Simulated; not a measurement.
**InH3+ (doublet): correlated methods under varied settings at distance In1–H3 = 2.667 Å**

Aim: run InH3+ (doublet) at one geometry under a spread of methods and options, and see what each costs and gives.

Computed with an electronic-structure code, Gaussian basis. Level: the settings change from run to run.

39 further runs of the same task are left out: 21 for a known fault of the program, 15 that didn't finish, 3 set aside as unsound or not needed.

## (1) The geometry

The geometry derives from a PBE0/def2-TZVP stationary point (not a proven minimum). One bond is set to the value named and the two fragments are kept rigid. No spin-orbit coupling is included. Elements past krypton take def2 core potentials.

4 atoms, charge 1, spin multiplicity 2.

Atoms are counted from 1 here; the program's logs count them from 0.

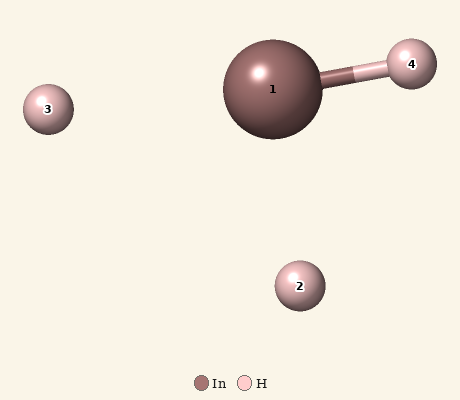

The structure; indium brown, hydrogen pink; atoms are numbered from 1 in the order of the file.

## (2) MP2 on ROHF/def2-SVP

Input file in.yaml:

```yaml
crystal:
  periodic: [false, false, false]
  atoms:
    - {symbol: In, position_ang: [0.000000, -0.018148, 0.009069]}
    - {symbol: H, position_ang: [0.000000, 2.333691, -0.059919]}
    - {symbol: H, position_ang: [0.000000, -0.218751, -2.650376]}
    - {symbol: H, position_ang: [0.000000, -0.047694, 1.677191]}
basis:
  gaussian: {orbitals: def2-SVP}
total_charge: 1
magnetization: {spin_polarized: false, initial_magnetization: 1}
correlation: {method: mp2, electrons: all}
```

Run with:

```console
$ dft run in.yaml --threads 1 --pin off --events-out ev --progress --plain --max-ram 2393MiB
```

What it wrote:

```text
Functional definition: HF
  name "HF"
  cite "Fock, Z. Phys. 61, 126 (1930) doi:10.1007/BF01340294"
  parent pbe
  exchange = exact_x
  correlation = 0
492 factors; integrals over basis functions are off by at most 6.8e-4 eV
mean field evaluation 1: about -5182.0311 eV, gradient 7.7e0 eV
mean field evaluation 2: about -5182.0467 eV, gradient 7.7e0 eV
mean field evaluation 4: about -5182.9071 eV, gradient 2.4e0 eV
mean field evaluation 8: about -5183.4076 eV, gradient 1.1e0 eV
mean field evaluation 16: about -5183.4513 eV, gradient 4.3e-6 eV
mean field evaluation 32: about -5179.5586 eV, gradient 6.0e0 eV
mean field -5183.45132123 eV, -190.4883225855 hartree, gradient 4.3e-6 eV, S^2 0.750000; 3 other end points of the search recorded, 0 dependent functions left out
mean field evaluation 64: about -5184.3966 eV, gradient 9.2e-5 eV
unrestricted determinant -5184.39661123 eV, -190.5230613525 hartree, S^2 1.4603
reference -5183.45132123 eV, -190.4883225855 hartree; 12, 11 occupied and 29, 30 virtual orbitals, 492 factors
second order -2.69317249 eV of doubles, -0.01033836 eV of singles
Total energy: -5186.15483207 eV, -190.5876747764 hartree
```

It took 0.48 s on 1 thread of Intel Xeon 6975P-C, shared host.

## (3) HF/def2-SVP

in.yaml, as its differences from that of step 2:

```diff
@@ -11,2 +11,3 @@
 magnetization: {spin_polarized: false, initial_magnetization: 1}
-correlation: {method: mp2, electrons: all}
+hamiltonian: {xc: hf}
+output: {forces: true, orbitals: {seedname: orbitals}}
```

Launched as before.

What it wrote:

```text
Functional definition: HF
  name "HF"
  cite "Fock, Z. Phys. 61, 126 (1930) doi:10.1007/BF01340294"
  parent pbe
  exchange = exact_x
  correlation = 0
492 factors; integrals over basis functions are off by at most 6.8e-4 eV
mean field evaluation 1: about -5182.0311 eV, gradient 7.7e0 eV
mean field evaluation 2: about -5182.0467 eV, gradient 7.7e0 eV
mean field evaluation 4: about -5182.9071 eV, gradient 2.4e0 eV
mean field evaluation 8: about -5183.4076 eV, gradient 1.1e0 eV
mean field evaluation 16: about -5183.4513 eV, gradient 6.6e-6 eV
mean field evaluation 32: about -5182.8707 eV, gradient 8.4e-6 eV
mean field -5183.45132123 eV, -190.4883225855 hartree, gradient 6.6e-6 eV, S^2 0.750000; 1 other end points of the search recorded, 0 dependent functions left out
the calculation of the forces begins
reference -5183.45132123 eV, -190.4883225855 hartree; 12, 11 occupied and 29, 30 virtual orbitals, 492 factors
Total energy: -5183.45132123 eV, -190.4883225855 hartree
Atom 0 at     0.000000    -0.018148     0.009069 Å, force    -0.000000    -0.394542    -3.502925 eV/Å
Atom 1 at     0.000000     2.333691    -0.059919 Å, force     0.000000     0.231566    -0.045804 eV/Å
Atom 2 at     0.000000    -0.218751    -2.650376 Å, force     0.000000     0.230670     3.097076 eV/Å
Atom 3 at     0.000000    -0.047694     1.677191 Å, force     0.000000    -0.067694     0.451653 eV/Å
Dipole moment:     0.000000     0.152727    -0.027583 e Å
```

Wall time 0.45 s (1 thread of Intel Xeon 6975P-C, shared host).

## (4) CCSD(T) on ROHF/def2-mTZVP

in.yaml, as its differences from that of step 3:

```diff
@@ -8,6 +8,6 @@
 basis:
-  gaussian: {orbitals: def2-SVP}
+  gaussian: {orbitals: def2-mTZVP}
 total_charge: 1
 magnetization: {spin_polarized: false, initial_magnetization: 1}
-hamiltonian: {xc: hf}
-output: {forces: true, orbitals: {seedname: orbitals}}
+correlation: {method: ccsd_t, electrons: all}
+output: {forces: true}
```

Same command.

What it wrote:

```text
Functional definition: HF
  name "HF"
  cite "Fock, Z. Phys. 61, 126 (1930) doi:10.1007/BF01340294"
  parent pbe
  exchange = exact_x
  correlation = 0
546 factors; integrals over basis functions are off by at most 2.1e-4 eV
mean field evaluation 1: about -5182.0564 eV, gradient 7.7e0 eV
mean field evaluation 2: about -5182.0814 eV, gradient 7.8e0 eV
mean field evaluation 4: about -5182.9928 eV, gradient 2.4e0 eV
mean field evaluation 8: about -5183.4922 eV, gradient 8.2e-1 eV
mean field evaluation 16: about -5183.5209 eV, gradient 8.7e-7 eV
mean field evaluation 32: about -5182.6668 eV, gradient 3.4e0 eV
mean field evaluation 64: about -5183.5209 eV, gradient 2.3e-6 eV
mean field evaluation 96: about -5176.5412 eV, gradient 8.2e-1 eV
mean field evaluation 128: about -5182.5755 eV, gradient 1.3e-1 eV
mean field -5183.52085842 eV, -190.4908780302 hartree, gradient 2.3e-6 eV, S^2 0.750000; 4 other end points of the search recorded, 0 dependent functions left out
mean field evaluation 160: about -5184.4744 eV, gradient 9.9e-2 eV
mean field evaluation 192: about -5183.6982 eV, gradient 3.0e0 eV
mean field evaluation 224: about -5182.5584 eV, gradient 5.7e0 eV
determinant -5183.52085842 eV, -190.4908780302 hartree, with singles and doubles -5188.30730990 eV, -190.6667768777 hartree
determinant -5182.93745941 eV, -190.4694385120 hartree, with singles and doubles -5188.00134781 eV, -190.6555329783 hartree
determinant -5182.57550993 eV, -190.4561371141 hartree, with singles and doubles -5188.28057005 eV, -190.6657942065 hartree
determinant -5183.52085842 eV, -190.4908780302 hartree, with singles and doubles -5188.31380258 eV, -190.6670154795 hartree
determinant -5182.93745941 eV, -190.4694385120 hartree, with singles and doubles -5187.99136918 eV, -190.6551662705 hartree
determinant -5182.57550993 eV, -190.4561371141 hartree, with singles and doubles -5188.27466951 eV, -190.6655773656 hartree
determinant -5183.52085842 eV, -190.4908780302 hartree, with singles and doubles -5188.32158894 eV, -190.6673016229 hartree
determinant -5182.93745941 eV, -190.4694385120 hartree, with singles and doubles -5188.26350156 eV, -190.6651669511 hartree
determinant -5182.57550993 eV, -190.4561371141 hartree, with singles and doubles -5188.30972202 eV, -190.6668655215 hartree
determinant -5182.59312482 eV, -190.4567844494 hartree, with singles and doubles -5188.32642921 eV, -190.6674794996 hartree
determinant -5182.59312482 eV, -190.4567844494 hartree, with singles and doubles -5188.33033964 eV, -190.6676232053 hartree
unrestricted determinant -5184.47491752 eV, -190.5259390554 hartree, S^2 1.4655
reference -5183.52085842 eV, -190.4908780302 hartree; 12, 11 occupied and 33, 34 virtual orbitals, 546 factors
second order -3.87754223 eV of doubles, -0.00964731 eV of singles
cycle   1  -4.80073183 eV  change   -1.3e-6 eV  update   1.7e-6
perturbative correction -0.18722699 eV, -0.0068804648 hartree
the calculation of the forces begins
Total energy: -5188.50881724 eV, -190.6741821359 hartree
Atom 0 at     0.000000    -0.018148     0.009069 Å, force     0.000000     0.067734    -2.551368 eV/Å
Atom 1 at     0.000000     2.333691    -0.059919 Å, force    -0.000000    -0.023879    -0.122763 eV/Å
Atom 2 at     0.000000    -0.218751    -2.650376 Å, force     0.000000     0.129296     1.539357 eV/Å
Atom 3 at     0.000000    -0.047694     1.677191 Å, force    -0.000000    -0.173151     1.134774 eV/Å
Dipole moment:    -0.000000     0.087880    -0.046366 e Å
```

Wall time 21 s (1 thread of Intel Xeon 6975P-C, shared host); peak memory 0.25 GiB.

From the report: correlation -4.9880 eV; T1 0.025; largest double amplitude 0.28.

## (5) CCSD on UHF/def2-mTZVP

in.yaml, as its differences from that of step 4:

```diff
@@ -10,4 +10,6 @@
 total_charge: 1
-magnetization: {spin_polarized: false, initial_magnetization: 1}
-correlation: {method: ccsd_t, electrons: all}
+magnetization: {spin_polarized: true, initial_magnetization: 1}
+correlation: {method: ccsd, electrons: valence}
+accuracy: high
+scf: {omitted_lower_state_checks: [cluster_reference]}
 output: {forces: true}
```

The command is unchanged.

What it wrote:

```text
Functional definition: HF
  name "HF"
  cite "Fock, Z. Phys. 61, 126 (1930) doi:10.1007/BF01340294"
  parent pbe
  exchange = exact_x
  correlation = 0
these checks for a lower state are left out or cut short: cluster_reference
982 factors; integrals over basis functions are off by at most 3.5e-9 eV
mean field evaluation 1: about -5182.1599 eV, gradient 7.0e0 eV
mean field evaluation 2: about -5182.1906 eV, gradient 7.0e0 eV
mean field evaluation 4: about -5183.7331 eV, gradient 3.0e0 eV
mean field evaluation 8: about -5184.4695 eV, gradient 3.6e-1 eV
mean field evaluation 16: about -5184.4750 eV, gradient 2.5e-7 eV
mean field evaluation 32: about -5184.4750 eV, gradient 3.7e-7 eV
mean field evaluation 64: about -5183.7332 eV, gradient 1.7e-1 eV
mean field -5184.47496464 eV, -190.5259407874 hartree, gradient 2.9e-8 eV, S^2 1.465495; 6 other end points of the search recorded, 0 dependent functions left out
4 core orbitals not correlated: weight in the atoms' cores, before any rotation towards them, 1.000 or more for the frozen orbitals, at most 0.000 for the correlated occupied ones
reference -5184.47496464 eV, -190.5259407874 hartree; 8, 7 occupied and 33, 34 virtual orbitals, 982 factors
second order -2.27166578 eV of doubles, -0.00000000 eV of singles
cycle   1  -2.47823322 eV  change   -2.1e-1 eV  update   6.5e-2
cycle   2  -2.68112967 eV  change   -2.0e-1 eV  update   3.8e-2
cycle   3  -2.74796414 eV  change   -6.7e-2 eV  update   2.7e-2
cycle   4  -2.80505973 eV  change   -5.7e-2 eV  update   2.1e-2
cycle   5  -2.88653384 eV  change   -8.1e-2 eV  update   1.6e-2
cycle   6  -2.91378960 eV  change   -2.7e-2 eV  update   9.5e-3
cycle   7  -2.93460011 eV  change   -2.1e-2 eV  update   6.3e-3
cycle   8  -2.94677413 eV  change   -1.2e-2 eV  update   4.0e-3
cycle   9  -2.94807209 eV  change   -1.3e-3 eV  update   2.3e-3
cycle  10  -2.95053821 eV  change   -2.5e-3 eV  update   1.3e-3
cycle  11  -2.95125003 eV  change   -7.1e-4 eV  update   8.1e-4
cycle  12  -2.95155760 eV  change   -3.1e-4 eV  update   5.9e-4
cycle  13  -2.95145220 eV  change    1.1e-4 eV  update   4.4e-4
cycle  14  -2.95165868 eV  change   -2.1e-4 eV  update   2.9e-4
cycle  15  -2.95173482 eV  change   -7.6e-5 eV  update   1.6e-4
cycle  16  -2.95174446 eV  change   -9.6e-6 eV  update   8.2e-5
cycle  17  -2.95167155 eV  change    7.3e-5 eV  update   4.2e-5
cycle  18  -2.95163513 eV  change    3.6e-5 eV  update   1.8e-5
cycle  19  -2.95163223 eV  change    2.9e-6 eV  update   8.7e-6
cycle  20  -2.95163726 eV  change   -5.0e-6 eV  update   4.4e-6
cycle  21  -2.95164048 eV  change   -3.2e-6 eV  update   2.6e-6
cycle  22  -2.95164354 eV  change   -3.1e-6 eV  update   1.8e-6
cycle  23  -2.95164710 eV  change   -3.6e-6 eV  update   1.4e-6
cycle  24  -2.95165122 eV  change   -4.1e-6 eV  update   9.4e-7
cycle  25  -2.95165386 eV  change   -2.6e-6 eV  update   6.1e-7
cycle  26  -2.95165523 eV  change   -1.4e-6 eV  update   3.3e-7
cycle  27  -2.95165570 eV  change   -4.6e-7 eV  update   1.6e-7
cycle  28  -2.95165579 eV  change   -9.1e-8 eV  update   9.2e-8
cycle  29  -2.95165576 eV  change    2.4e-8 eV  update   6.6e-8
cycle  30  -2.95165572 eV  change    3.9e-8 eV  update   5.1e-8
cycle  31  -2.95165573 eV  change   -4.3e-9 eV  update   4.0e-8
cycle  32  -2.95165575 eV  change   -1.9e-8 eV  update   1.2e-7
cycle  33  -2.95165598 eV  change   -2.3e-7 eV  update   5.5e-8
cycle  34  -2.95165602 eV  change   -4.2e-8 eV  update   2.2e-8
cycle  35  -2.95165603 eV  change   -8.2e-9 eV  update   1.1e-8
cycle  36  -2.95165603 eV  change    4.6e-9 eV  update   8.4e-9
cycle  37  -2.95165604 eV  change   -9.5e-9 eV  update   5.9e-9
cycle  38  -2.95165604 eV  change   -2.0e-9 eV  update   3.9e-9
cycle  39  -2.95165604 eV  change  -7.0e-10 eV  update   2.5e-9
cycle  40  -2.95165604 eV  change    2.6e-9 eV  update   1.7e-9
cycle  41  -2.95165603 eV  change    1.6e-9 eV  update  9.7e-10
WARN: the results are in doubt because among natural orbitals full CI differs from the method by -0.091 eV
the calculation of the forces begins
Total energy: -5187.42662068 eV, -190.6344121459 hartree
Atom 0 at     0.000000    -0.018148     0.009069 Å, force     0.000000     0.249393    -2.377937 eV/Å
Atom 1 at     0.000000     2.333691    -0.059919 Å, force     0.000000    -0.123160    -0.186550 eV/Å
Atom 2 at     0.000000    -0.218751    -2.650376 Å, force    -0.000000     0.134316     1.571569 eV/Å
Atom 3 at     0.000000    -0.047694     1.677191 Å, force    -0.000000    -0.260548     0.992918 eV/Å
Dipole moment:     0.000000     0.065801    -0.071512 e Å
In doubt: among natural orbitals full CI differs from the method by -0.091 eV
Checks for a lower state left out: cluster_reference
```

Wall time 12 s (1 thread of Intel Xeon 6975P-C, shared host); peak memory 0.25 GiB.

From the report: ⟨S²⟩ of the determinant 1.465 (pure doublet: 0.75); correlation -2.9517 eV; T1 0.049; largest double amplitude 0.21. The determinant is far from a pure spin state, so its energy mixes those of several spin states (harmless only where they are near-degenerate, as at dissociation). Mind the lines of doubt at the end of the log.

## (6) The runs in one table

Where basis and cores are those of an earlier FCI/def2-SVP run (-5186.0358 eV), and the state is the same kind, the miss against it is given. † marks a result that the program doubts.

| level | correlated | functions | energy (eV) | from FCI (meV) | time |
| --- | --- | --- | --- | --- | --- |
| MP2 on ROHF/def2-SVP | all | 41 | -5186.1548 |  | 0.48 s |
| HF/def2-SVP |  | 41 | -5183.4513 | 2584.5 | 0.45 s |
| CCSD(T) on ROHF/def2-mTZVP | all | 45 | -5188.5088 |  | 21 s |
| CCSD on UHF/def2-mTZVP † | valence | 45 | -5187.4266 |  | 12 s |

## (7) Outcome

| quantity | value |
| --- | --- |
| runs | 4 |
| quickest | HF/def2-SVP, 0.45 s |
| slowest | CCSD(T) on ROHF/def2-mTZVP, 21 s |

What this shows: Total energies in different bases, with other cores or another treatment of relativity can't be set against each other. CCSD(T) on ROHF/def2-mTZVP took 46 times as long as HF/def2-SVP; the jobs differ in more than the method. Hartree-Fock, CASSCF and CASCI lack dynamic correlation by design.
